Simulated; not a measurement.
## Li (P6/mmm, 3 atoms in the cell): phonon inputs changed

Aim: a phonon run on Li (P6/mmm, 3 atoms in the cell) at the usual settings, then tests of other inputs against it.

Program: an electronic-structure code. Level of theory: DFT PBEsol+D4, scalar-relativistic, plane waves, PAW. Results are calculated unless marked as measured.

This is not the structure that Li takes at ambient pressure and room temperature (bcc); it is a model or a phase of other conditions.

## 1. Starting point

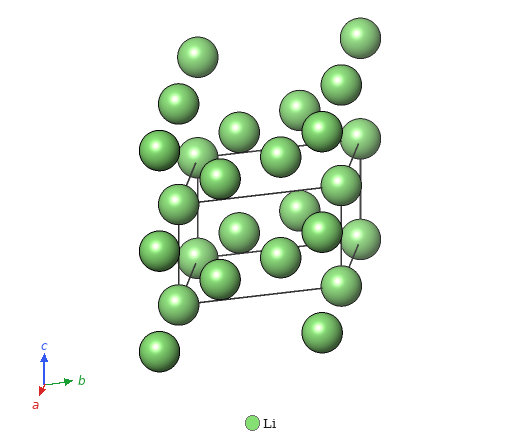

The starting structure, seen from a free direction (lithium green). 2×1×2 cells are drawn. Some periodic images of atoms are drawn too.

## 2. Zone-centre response

The cell comes from relaxations at this level that are not shown. The zone centre comes first: it holds the modes that light can see, as far as symmetry allows. No field response is asked, since the mesh shows no gap.

File input.yaml:

```yaml
crystal:
  lattice:
    - [4.9149310094, 0.0, 0.0]
    - [-2.4574655047, 4.256455112, 0.0]
    - [0.0, 0.0, 2.8822033485]
  atoms:
    - { symbol: Li, position: [0.0, 0.0, 0.0] }
    - { symbol: Li, position: [0.6666666667, 0.3333333333, 0.5] }
    - { symbol: Li, position: [0.3333333333, 0.6666666667, 0.5] }
kpoints:
  mp_grid: { grid: [10, 10, 16] }
hamiltonian:
  xc: pbesol
  dispersion: d4
scf:
  occupations: { method: methfessel_paxton, width: 0.15 }
output:
  eigenvalues: true
phonons:
  method: dfpt
```

Run with:

```bash
> dft run input.yaml --threads 4 --pin off --max-ram 7168MiB --backend cpu --events-out ev --progress --plain --runs-dir out
```

Numbers of over 12 decimals in the logs are rounded to 6 here.

Log:

```text
zone centre: on kpoints.mp_grid the ground state, and the responses unless they are solved on pairs of k-points, stand on 279 of the mesh's 1600 k-points, reduced under 4 symmetry operations, with k and −k counted as one. Each operation leaves every solved displacement unchanged or reverses it
Engine: dft, aarch64-unknown-linux-gnu
Pseudopotentials: kind: paw
Pseudopotential: Li, paw, valence charge 3, recommended cutoff 420 eV (normal), Li.paw
Functional definition: PBEsol
  exchange = pbesol_x
  correlation = pbesol_c
Crystal: 3 atoms, lattice volume = 60.296 Å³
Basis set: ecut = 420 eV, 1155 PW (Γ), exchange–correlation on 72×72×40 points (8 copies of the dense FFT grid, shifted against one another)
Bands: 9, of which v1, the nominal top of the filled ones, is band 5 counted from 1 (4 counted from 0)
Symmetry: 24 space group operations
k-points: 279 of 1600 (irreducible under 4 space group operations, time reversal used)
Non-local potential: Li, projectors of the file, l = 0: 3, l = 1: 2, l = 2: 1
PAW form: soft (Blöchl's): semilocal exchange-correlation on the pseudo side does not see the compensation charge
PAW one-centre angular grid: Li, 110 points (default); XC on 64 Gauss nodes
Initial density: superposition of atomic densities (neutral atoms: chi_scale 0, normalization atom), corrected by the library's trained network
Initial wavefunctions: pseudopotential atomic-orbital guess
Functional: x = pbesol(κ = 0.804, μ = 0.123457), c = pbesol(β = 0.046)
SCF iter   1: F=—  HF=-608.994212 eV  |F-HF|=—  |Δ(HF+E_count)|=         —  Δρ=1.77e-3  dr2=1.84e-3  ethr=1.77e-3  ⟨swp⟩=4.0  Hψ=14574  notcnv=0
preconditioner: auto → none  [metal: Δε(μ)=0.034 eV  Ē_g=5.231 eV  σ=0.150 eV  W_gap=0.19  n_scr=6 (ndim 8)  ℏωp=8.3 eV  f_vac=0.000  D(μ)=1.56/eV (n_scr^D=6)  sad-step TF]
SCF iter   2: F=—  HF=-608.992379 eV  |F-HF|=—  |Δ(HF+E_count)|=   1.83e-3  S|Δr|=    0.00e0  Δρ=9.38e-4  dr2=7.81e-4  ethr=2.05e-5  ⟨swp⟩=2.0  Hψ=5598  notcnv=0
SCF iter   3: F=—  HF=-608.991925 eV  |F-HF|=—  |Δ(HF+E_count)|=   4.53e-4  S|Δr|=    0.00e0  Δρ=8.16e-5  dr2=7.92e-6  ethr=8.68e-6  ⟨swp⟩=2.3  Hψ=3680  notcnv=0
SCF iter   4: F=—  HF=-608.991923 eV  |F-HF|=—  |Δ(HF+E_count)|=   2.11e-6  S|Δr|=    0.00e0  Δρ=2.59e-5  dr2=6.44e-7  ethr=8.80e-8  ⟨swp⟩=1.9  Hψ=2889  notcnv=0
SCF iter   5: F=—  HF=-608.991923 eV  |F-HF|=—  |Δ(HF+E_count)|=   6.81e-8  S|Δr|=    0.00e0  Δρ=3.78e-6  dr2=1.26e-8  ethr=7.15e-9  ⟨swp⟩=1.0  Hψ=2434  notcnv=0
SCF iter   6: F=—  HF=-608.991923 eV  |F-HF|=—  |Δ(HF+E_count)|=   2.17e-9  S|Δr|=    0.00e0  Δρ=2.95e-7  dr2=6.88e-11  ethr=1.40e-10  ⟨swp⟩=1.1  Hψ=2457  notcnv=0
SCF iter   7: F=-608.991923 eV  HF=-608.991923 eV  |F-HF|=0.00e0  |Δ(HF+E_count)|=  3.76e-11  S|Δr|=    0.00e0  Δρ=1.50e-8  dr2=1.42e-13  ethr=1.00e-12  ⟨swp⟩=4.8  Hψ=8431  notcnv=0
SCF 1 converged in 7 iterations: F = -608.991923 eV  dr2 = 1.42e-13
  greatest PAW one-centre occupation: 1.000 electrons in one spin orbital (limit 2), on the Li atom at site 0 (counted from 0), in its partial waves of l = 0
DFPT response loops at Γ: preconditioner auto → Kerker (q_TF=auto, 1.987 Å⁻¹) (partly filled bands, converged f_vac=0.000); β = 1.00, the filter's whole step (`scf.mixing.beta` (0.50) is not read by the response loops under this deck's `scf.mixing.preconditioner`; to damp them name `kerker` or `kerker_dos`, under which they read `scf.mixing.beta`, and type it under 1.00, their step now; both keys bind the ground state too); Broyden in place of MSR1
SCF converged after 7 iterations
Stability not checked: this state was not tested for a lower state beside it, because cold or Methfessel-Paxton smearing, or corrected tetrahedra, fill the levels in a way that the test cannot read (fill_not_monotonic; see scf.lower_state_search)
Free energy (F): -608.991923 eV
Harris-Foulkes:  -608.991923 eV  (|F-HF|=0.00e0)
Internal energy: -608.991368 eV  (E = F + TS)
E sigma→0 (E₀):  -608.991785 eV
Entropy (-TS):   -0.000555 eV (-0.185 meV/atom)
Fermi energy:    1.066893 eV
Step filling:    the computed levels leave a gap of 0.0000 eV = 0.0 smearing widths at the electron count; against every level under it full and every level over it empty, smearing changes F+E_penalty+E_count by +0.548 meV and its σ→0 estimate by +0.687 meV
--- Per-component energies (eV) ---
  E_band       = -270.303878
  E_kinetic    = 63.590780
  E_local      = -395.580873  (includes V_loc(G=0)·N_el)
  E_nonlocal   = -99.578163
  E_hartree    = 117.280170
  E_xc         = -29.712213
  E_vxc        = -38.470295  (∫ρ·V_xc dr)
  E_paw        = -58.771179  (= ΣΔE_a)
  E_vpaw       = -34.825726  (= ΣTr[D̂ρ^β])
  E_aug_tail   = 0.000058  (compensation charges beyond the density's cutoff)
  E_ewald      = -206.186177
  E_disp       = -0.033772  (pairwise vdW)
  E_smearing   = -0.000555  (= −TS)
  E_closure    = 0.000000  (closes the sum)
  Σ components = -608.991923   (vs F -608.991923, Δ=0.00e0)
--- Band table (eV; the first three rows and the last of 279) ---
  k-point 0: bands = ["-44.9349", "-44.9124", "-44.8098", "-2.5242", "3.1635", "3.1635", "3.2223", "3.2223", "6.9447"]
  k-point 1: bands = ["-44.9344", "-44.9120", "-44.8093", "-2.4718", "3.2312", "3.2312", "3.2918", "3.2918", "6.8223"]
  k-point 2: bands = ["-44.9330", "-44.9108", "-44.8081", "-2.3146", "3.4339", "3.4339", "3.5005", "3.5005", "6.4198"]
  k-point 278: bands = ["-44.9148", "-44.9079", "-44.7982", "1.6279", "1.7646", "3.1430", "4.3149", "4.7345", "5.4805"]
--- Phonons (Γ-DFPT): 4 representative perturbations + reference, on 279 of 1600 k-points (Σ response iterations 12) ---
  k mesh reduced under 4 symmetry operations, with k and −k counted as one. Each operation leaves every solved displacement unchanged or reverses it
  ASR residual: 3.212e-6 → 0.000e0 eV/Å²; symmetrization residual: 6.506e-8 eV/Å²
  pairwise dispersion correction: d4 (s6 = 1.0, s8 = 1.71885698, s9 = 1.0, a1 = 0.47901421, a2_bohr = 5.96771589), with the weights of each atom's references fixed at the reference crystal's, and the forces and stress that the weights' published response gives there kept as a pressure on the atom's counted neighbours (hamiltonian.dispersion)
  ASR residual per site (eV/Å²): 3.21e-6 1.96e-6 1.96e-6
  Γ frequencies (cm⁻¹): -100.62 0.00 0.00 0.00 170.11 272.47 272.47 308.85 308.85
  non-analytic LO–TO correction: not included (Born effective charges unavailable; polar crystals: no LO–TO splitting at Γ)
```

Run time: 27 s. Hardware: 4 threads of Arm Neoverse N1, shared host; peak memory 0.7 GiB; 79 s of CPU time.

Numbers from this step:

- volume per atom: 20.10 Å³
- gap on the k-mesh: 0 eV
- sum-rule residual before enforcement: 3.21e-6 eV/Å²
- point group: 6/mmm
- highest optical mode at the zone centre (no LO-TO term): 308.9 cm⁻¹
- lowest optical zone-centre mode: -100.6 cm⁻¹

Patterns of degenerate modes are one choice out of their space. Modes at Γ (negative means imaginary):

```
mode  frequency (cm⁻¹)  symmetry
   1            -100.6       B1g
   2               0.0  acoustic
   3               0.0  acoustic
   4               0.0  acoustic
   5             170.1       A2u
   6             272.5       E1u
   7             272.5       E1u
   8             308.9       E2g
   9             308.9       E2g
```

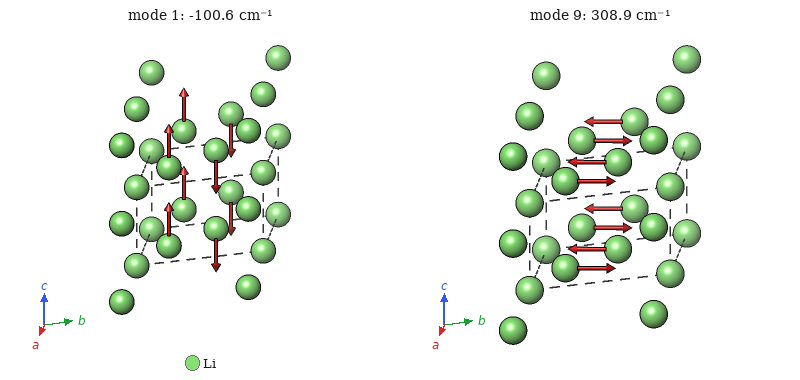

Displacement patterns of modes 1 and 9 at Γ; arrows are exaggerated. 2×1×2 cells are drawn. Some periodic images of atoms are drawn too.

Before it was imposed, the acoustic sum rule was missed by 3.2e-6 eV/Å². Small misses are needed for a sound result but don't prove that mesh and cutoff are converged. The lowest optical mode is imaginary, 100.6i cm⁻¹, so the energy falls along it.

## 3. Response at finite wavevector

Stability and thermal properties need the whole zone. Linear response on a 2×2×4 q mesh gives force constants as far as a supercell of that size would.

Changes to input.yaml since step 2:

```diff
@@ -20 +20,9 @@
   method: dfpt
+  qmesh: [2, 2, 4]
+  temperatures: { t_max: 1000, t_step: 50 }
+  qpath:
+    path:
+      - [[0.0, 0.0, 0.0], [0.5, 0.0, 0.0], [0.33333333, 0.33333333, 0.0], [0.0, 0.0, 0.0], [0.0, 0.0, 0.5], [0.5, 0.0, 0.5], [0.33333333, 0.33333333, 0.5], [0.0, 0.0, 0.5]]
+      - [[0.5, 0.0, 0.5], [0.5, 0.0, 0.0]]
+      - [[0.33333333, 0.33333333, 0.5], [0.33333333, 0.33333333, 0.0]]
+    npoints: 10
```

Log:

```text
[...]
Crystal: 3 atoms, lattice volume = 60.296 Å³
Basis set: ecut = 420 eV, 1155 PW (Γ), exchange–correlation on 72×72×40 points (8 copies of the dense FFT grid, shifted against one another)
Bands: 9, of which v1, the nominal top of the filled ones, is band 5 counted from 1 (4 counted from 0)
Symmetry: 24 space group operations
k-points: 126 of 1600
[...]
SCF iter   1: F=—  HF=-608.994209 eV  |F-HF|=—  |Δ(HF+E_count)|=         —  Δρ=1.77e-3  dr2=1.84e-3  ethr=1.77e-3  ⟨swp⟩=4.0  Hψ=6589  notcnv=0
[...]
SCF iter   7: F=-608.991923 eV  HF=-608.991923 eV  |F-HF|=2.27e-13  |Δ(HF+E_count)|=  3.75e-11  S|Δr|=    0.00e0  Δρ=1.53e-8  dr2=1.50e-13  ethr=1.00e-12  ⟨swp⟩=4.8  Hψ=3841  notcnv=0
SCF 1 converged in 7 iterations: F = -608.991923 eV  dr2 = 1.50e-13
[...]
phonons: the bands overlap, so this run is a metal and interpolates without the dipole-dipole term. If the crystal is really an insulator or semiconductor, its LO-TO splitting is missing
NSCF: frozen V_eff on 126 k-points
[...]
DFPT response loops at q = (0, 0, 0) (fractional): preconditioner auto → Kerker (q_TF=auto, 1.987 Å⁻¹) (partly filled bands, converged f_vac=0.000); β = 1.00, the filter's whole step (`scf.mixing.beta` (0.50) is not read by the response loops under this deck's `scf.mixing.preconditioner`; to damp them name `kerker` or `kerker_dos`, under which they read `scf.mixing.beta`, and type it under 1.00, their step now; both keys bind the ground state too); Broyden in place of MSR1
[...]
SCF converged after 7 iterations
[...]
Free energy (F): -608.991923 eV
[...]
Internal energy: -608.991368 eV  (E = F + TS)
E sigma→0 (E₀):  -608.991785 eV
Entropy (-TS):   -0.000555 eV (-0.185 meV/atom)
Fermi energy:    1.066893 eV
[...]
--- Band table (eV; the first three rows and the last of 126) ---
[...]
--- Phonons (Γ-DFPT): 4 representative perturbations + reference (Σ response iterations 12) ---
  ASR residual: 3.279e-6 → 0.000e0 eV/Å²; symmetrization residual: 7.019e-8 eV/Å²
[...]
ASR residual per site (eV/Å²): 3.28e-6 2.03e-6 2.03e-6
  Γ frequencies (cm⁻¹): -100.62 0.00 0.00 0.00 170.11 272.47 272.47 308.85 308.85
--- Phonons (arbitrary-q DFPT): 6 irreducible q on the 2×2×4 mesh ---
  q = [0.0000, 0.0000, 0.0000] (star 1, of the zone-centre solve; hermiticity 9.16e-8, symmetrization 4.97e-13): -100.62 -0.00 -0.00 0.00 170.11 272.47 272.47 308.85 308.85
  q = [0.0000, 0.0000, 0.2500] (star 2, 4 solved perturbations in 1440 linear systems a pass and spin channel, the states on 496 of 1600 k-point pairs; hermiticity 1.20e-7, symmetrization 6.61e-13): 60.06 60.06 204.17 219.09 256.81 256.81 289.17 309.43 309.43
[...]
q = [0.0000, -0.5000, 0.0000] (star 3, 6 solved perturbations on 279 of 1600 k-point pairs; hermiticity 6.77e-7, symmetrization 3.21e-14): -64.66 57.90 141.93 159.83 164.03 190.85 231.11 263.41 329.80
[...]
sum rule: each row above includes the acoustic sum rule's correction from the zone centre's row sums; it moved no ω² by more than (0.36 cm⁻¹)²
  mesh force constants: q→R imaginary residual 7.15e-18; ASR residual 3.279e-6 → 0.000e0 eV/Å²; symmetrization residual 8.882e-16 eV/Å²
  interpolated dispersion: 93 rows × 9 modes
  density of states and harmonic sums: on the 16×16×24 q-mesh, interpolated from the force constants of a 2×2×4 supercell (no non-analytic term)
  largest difference from the sums on the solved wave vectors: F 5.77e-2 eV, S 8.31e-5 and C_V 2.57e-5 eV/K
  zero-point energy: 0.120389 eV/cell   skipped modes (ω ≤ 0): 74, of them read as no rigid motion or as one in doubt: 71 (1.423e-1 modes/cell left out, lowest -100.62 cm⁻¹)   left out of the sums: 1.59e-2 of the cell's modes: C_V's classical limit lies that fraction below 3 k_B per atom; for a crystal, a wire or a layer, F and S can be off by more, and a phonons.interpolated_qmesh denser along its periods is the remedy for the sampling
```

The job ended after 3 min (4 threads; peak memory 0.88 GiB; 9.6 min of CPU time).

Numbers from this step:

- sum-rule residual before enforcement: 3.28e-6 eV/Å²
- lowest frequency on the path: -100.6 cm⁻¹
- highest frequency on the path or at a solved wavevector: 358.1 cm⁻¹
- lowest mode on the q mesh (acoustic modes at Γ apart): -100.6 cm⁻¹

Frequencies (cm⁻¹) solved at each irreducible wavevector; negative means imaginary. Frequencies by wavevector, by row:

```
q in reciprocal lattice units  star  mode 1  mode 2  mode 3  mode 4  mode 5  mode 6  mode 7  mode 8  mode 9
                        0 0 0     1  -100.6       0       0       0   170.1   272.5   272.5   308.9   308.9
                     0 0 0.25     2    60.1    60.1   204.2   219.1   256.8   256.8   289.2   309.4   309.4
                     0 0 -0.5     1     146     146   232.7   232.7   303.6   332.6   332.6   339.9   345.2
                     0 -0.5 0     3   -64.7    57.9   141.9   159.8     164   190.8   231.1   263.4   329.8
                  0 -0.5 0.25     6   137.5   139.9     199   212.9   214.7   242.6     250   293.7   323.5
                  0 -0.5 -0.5     3    74.6   151.4   176.5   207.2   236.4   313.6   314.2   324.2     346
```

Symmetry leaves 6 wavevectors to solve. The lowest mode among them, the acoustic zeros apart, lies at Γ and is imaginary, 100.6i cm⁻¹, so the energy falls along it.

## 4. Test: a larger cell

The change under test: a larger cell. A larger cell should soften most modes. Against the base run the input also has a 2×2×2 q mesh and a cap on SCF iterations.

Changes to input.yaml since step 3:

```diff
@@ -2,5 +2,5 @@
   lattice:
-    - [4.9149310094, 0.0, 0.0]
-    - [-2.4574655047, 4.256455112, 0.0]
-    - [0.0, 0.0, 2.8822033485]
+    - [5.2098268699, 0.0, 0.0]
+    - [-2.6049134349, 4.5118424187, 0.0]
+    - [0.0, 0.0, 3.0551355494]
   atoms:
@@ -16,2 +16,3 @@
   occupations: { method: methfessel_paxton, width: 0.15 }
+  max_iter: 50
 output:
@@ -20,3 +21,3 @@
   method: dfpt
-  qmesh: [2, 2, 4]
+  qmesh: [2, 2, 2]
   temperatures: { t_max: 1000, t_step: 50 }
```

Log:

```text
Engine: dft, aarch64-unknown-linux-gnu
Pseudopotentials: kind: paw
Pseudopotential: Li, paw, valence charge 3, recommended cutoff 420 eV (normal), Li.paw
Functional definition: PBEsol
  exchange = pbesol_x
  correlation = pbesol_c
Crystal: 3 atoms, lattice volume = 71.814 Å³
Basis set: ecut = 420 eV, 1397 PW (Γ), exchange–correlation on 72×72×48 points (8 copies of the dense FFT grid, shifted against one another)
Bands: 9, of which v1, the nominal top of the filled ones, is band 5 counted from 1 (4 counted from 0)
Symmetry: 24 space group operations
k-points: 126 of 1600
Non-local potential: Li, projectors of the file, l = 0: 3, l = 1: 2, l = 2: 1
PAW form: soft (Blöchl's): semilocal exchange-correlation on the pseudo side does not see the compensation charge
PAW one-centre angular grid: Li, 110 points (default); XC on 64 Gauss nodes
Initial density: superposition of atomic densities (neutral atoms: chi_scale 0, normalization atom), corrected by the library's trained network
Initial wavefunctions: pseudopotential atomic-orbital guess
Functional: x = pbesol(κ = 0.804, μ = 0.123457), c = pbesol(β = 0.046)
SCF iter   1: F=—  HF=-608.921589 eV  |F-HF|=—  |Δ(HF+E_count)|=         —  Δρ=1.57e-3  dr2=1.58e-3  ethr=1.77e-3  ⟨swp⟩=4.1  Hψ=6599  notcnv=0
preconditioner: auto → none  [metal: Δε(μ)=0.049 eV  Ē_g=4.710 eV  σ=0.150 eV  W_gap=0.27  n_scr=6 (ndim 8)  ℏωp=7.6 eV  f_vac=0.000  D(μ)=1.70/eV (n_scr^D=8)  sad-step TF]
SCF iter   2: F=—  HF=-608.919742 eV  |F-HF|=—  |Δ(HF+E_count)|=   1.85e-3  S|Δr|=    0.00e0  Δρ=8.04e-4  dr2=6.65e-4  ethr=1.75e-5  ⟨swp⟩=2.0  Hψ=2541  notcnv=0
SCF iter   3: F=—  HF=-608.919313 eV  |F-HF|=—  |Δ(HF+E_count)|=   4.29e-4  S|Δr|=    0.00e0  Δρ=6.66e-5  dr2=8.02e-6  ethr=7.38e-6  ⟨swp⟩=2.1  Hψ=1641  notcnv=0
SCF iter   4: F=—  HF=-608.919310 eV  |F-HF|=—  |Δ(HF+E_count)|=   2.55e-6  S|Δr|=    0.00e0  Δρ=2.13e-5  dr2=6.45e-7  ethr=8.91e-8  ⟨swp⟩=1.9  Hψ=1296  notcnv=0
SCF iter   5: F=—  HF=-608.919310 eV  |F-HF|=—  |Δ(HF+E_count)|=   8.15e-8  S|Δr|=    0.00e0  Δρ=3.34e-6  dr2=1.48e-8  ethr=7.16e-9  ⟨swp⟩=1.0  Hψ=1101  notcnv=0
SCF iter   6: F=—  HF=-608.919310 eV  |F-HF|=—  |Δ(HF+E_count)|=  5.95e-10  S|Δr|=    0.00e0  Δρ=2.90e-7  dr2=9.33e-11  ethr=1.65e-10  ⟨swp⟩=1.1  Hψ=1113  notcnv=0
SCF iter   7: F=-608.919310 eV  HF=-608.919310 eV  |F-HF|=1.14e-13  |Δ(HF+E_count)|=  3.37e-11  S|Δr|=    0.00e0  Δρ=1.86e-8  dr2=2.21e-13  ethr=1.00e-12  ⟨swp⟩=5.0  Hψ=3837  notcnv=0
SCF 1 converged in 7 iterations: F = -608.919310 eV  dr2 = 2.21e-13
[...]
phonons: the bands overlap, so this run is a metal and interpolates without the dipole-dipole term. If the crystal is really an insulator or semiconductor, its LO-TO splitting is missing
NSCF: frozen V_eff on 126 k-points
WARN: eigensolver did not converge in 2 slots of this pass, the one above among them; of largest residual over every band (k=17): 1 band(s) unlocked (lowest unlocked band 8, counted from 0; max residual 4.02e-5 eV among the unlocked bands, 4.02e-5 eV over every band); of lowest unlocked band (k=16): band 8
NSCF: frozen V_eff on 279 k-points
DFPT response loops at q = (0, 0, 0) (fractional): preconditioner auto → Kerker (q_TF=auto, 1.930 Å⁻¹) (partly filled bands, converged f_vac=0.000); β = 1.00, the filter's whole step (`scf.mixing.beta` (0.50) is not read by the response loops under this deck's `scf.mixing.preconditioner`; to damp them name `kerker` or `kerker_dos`, under which they read `scf.mixing.beta`, and type it under 1.00, their step now; both keys bind the ground state too); Broyden in place of MSR1
NSCF: frozen V_eff on 558 k-points
DFPT response loops at q = (0, 0, -0.5) (fractional): mixed as the last ones told, above
NSCF: frozen V_eff on 558 k-points
DFPT response loops at q = (0, -0.5, 0) (fractional): mixed as the last ones told, above
NSCF: frozen V_eff on 558 k-points
DFPT response loops at q = (0, -0.5, -0.5) (fractional): mixed as the last ones told, above
```

Elapsed: 1.9 min, on 4 threads; peak memory 0.7 GiB.

The run was cut off at the time limit after its SCF cycle had converged; no result of it is taken.

The program's message: “Warning: RAYON”

The fault put into the input: a cell 6 % too long on each side.

(Part 1 of 2 ends here.)

[Logs are printed without paths, hosts, clocks, repeated set-up lines and the standing remarks that a program may print on its own settings, such as how far it seeks lower states.]

[Hosts, paths, dates, database ids (printed as entryN), source tags and the programs' standing remarks are cut or masked in the printed files.]
